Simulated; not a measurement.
## Single-point calculation, with input and output: CH₅BClGeN (charge −4)

CH₅BClGeN, charge −4, computed with UKS PBE-QIDH/def2-mTZVPP.

Some settings of this run were made unusual or wrong on purpose. The geometry comes from this level: PBE0-D4/def2-TZVP.

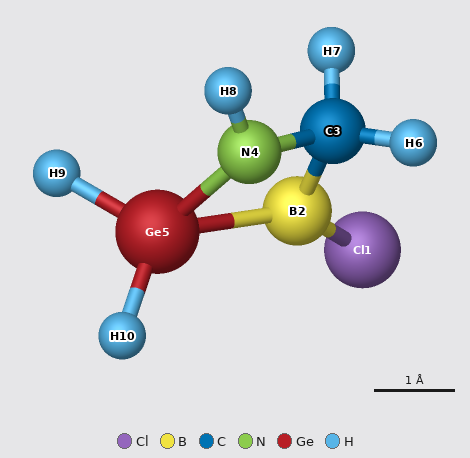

*The structure as given in the input (ball-and-stick view, seen at a tilt; atoms are numbered from 1 in the order of the input). Sticks mark near contacts.*

Input file
```yaml
crystal:
  periodic: [false, false, false]
  atoms:
    - {symbol: Cl, position_ang: [-1.951836, -0.449510, 2.143344]}
    - {symbol: B, position_ang: [-0.816325, -0.133786, 0.884212]}
    - {symbol: C, position_ang: [0.515837, -0.889827, 0.523184]}
    - {symbol: N, position_ang: [1.064923, 0.057728, -0.461730]}
    - {symbol: Ge, position_ang: [-0.444093, 1.130441, -0.717072]}
    - {symbol: H, position_ang: [1.190590, -1.087730, 1.367958]}
    - {symbol: H, position_ang: [0.244439, -1.878908, 0.110703]}
    - {symbol: H, position_ang: [1.629438, -0.337275, -1.198365]}
    - {symbol: H, position_ang: [-1.208976, 0.900970, -2.043776]}
    - {symbol: H, position_ang: [-0.140797, 2.636797, -0.605558]}
basis:
  gaussian: {orbitals: def2-mTZVPP}
total_charge: -4
magnetization: {spin_polarized: true, initial_magnetization: 0}
hamiltonian: {xc: {name: PBE-QIDH}}
scf: {lower_state_search: light}
```

Launch command:
```bash
dft run in.yaml --threads 4 --pin off --events-out ev --progress --plain --max-ram 10444MiB
```

The program's output
```
Functional definition: PBE-QIDH
  name "PBE-QIDH"
  cite "Brémond, Sancho-García, Pérez-Jiménez & Adamo, J. Chem. Phys. 141, 031101 (2014) doi:10.1063/1.4890314"
  cite "Perdew, Burke & Ernzerhof, Phys. Rev. Lett. 77, 3865 (1996) doi:10.1103/PhysRevLett.77.3865"
  parameter a = 3^(-1/3)
  parameter c = 1/3
  exchange = (1 - a)*pbe_x + a*exact_x
  correlation = (1 - c)*pbe_c + c*(mp2_os + mp2_ss)
1385 factors; integrals over basis functions are off by at most 1.0e-3 eV
mean field evaluation 1: about -72232.3138 eV, gradient 5.8e1 eV
mean field evaluation 2: about -72232.3669 eV, gradient 5.8e1 eV
mean field evaluation 4: about -72253.3771 eV, gradient 1.6e1 eV
mean field evaluation 8: about -72255.1784 eV, gradient 9.4e-1 eV
mean field evaluation 16: about -72255.6134 eV, gradient 1.6e0 eV
mean field evaluation 32: about -72256.3093 eV, gradient 6.3e-5 eV
mean field evaluation 64: about -72256.1744 eV, gradient 7.8e-1 eV
mean field evaluation 96: about -72255.6396 eV, gradient 4.1e0 eV
a density is far from that of the atoms, so the factors are made again for it
1425 factors; integrals over basis functions are off by at most 1.0e-3 eV
mean field evaluation 128: about -72255.1078 eV, gradient 1.3e0 eV
mean field evaluation 160: about -72256.0087 eV, gradient 8.2e-1 eV
mean field evaluation 192: about -72256.1742 eV, gradient 7.8e-1 eV
mean field evaluation 224: about -72251.7003 eV, gradient 1.8e1 eV
mean field -72256.30931794 eV, -2655.3703903486 hartree, gradient 8.2e-6 eV, S^2 1.188333; 13 other end points of the search recorded, 0 dependent functions left out
17 core orbitals not correlated: weight in the atoms' cores, before any rotation towards them, 1.000 or more for the frozen orbitals, at most 0.000 for the correlated occupied ones
reference -72256.30933114 eV, -2655.3703908339 hartree; 21, 21 occupied and 112, 112 virtual orbitals, 1425 factors
second order -27.19389027 eV of doubles, -0.00000000 eV of singles
Total energy: -72265.37396123 eV, -2655.7035098455 hartree
```

Outcome

- outcome: converged
- total energy: −72265.3740 eV
- mean-field energy: −72256.3093 eV
- ⟨S²⟩: 1.188
- SCF solution under orbital rotations: stable
- hardware: 4 threads of Arm Neoverse V1, 23 GiB of memory available, shared host
- wall time: 66 s (CPU time 4.2 min)
- peak memory: 0.68 GiB

A setting was made wrong on purpose: charge. The run converged all the same; its numbers are those of the faulty input and shouldn't be used. ⟨S²⟩ is 1.19 against 0.00 for a pure state: the solution is spin-contaminated.
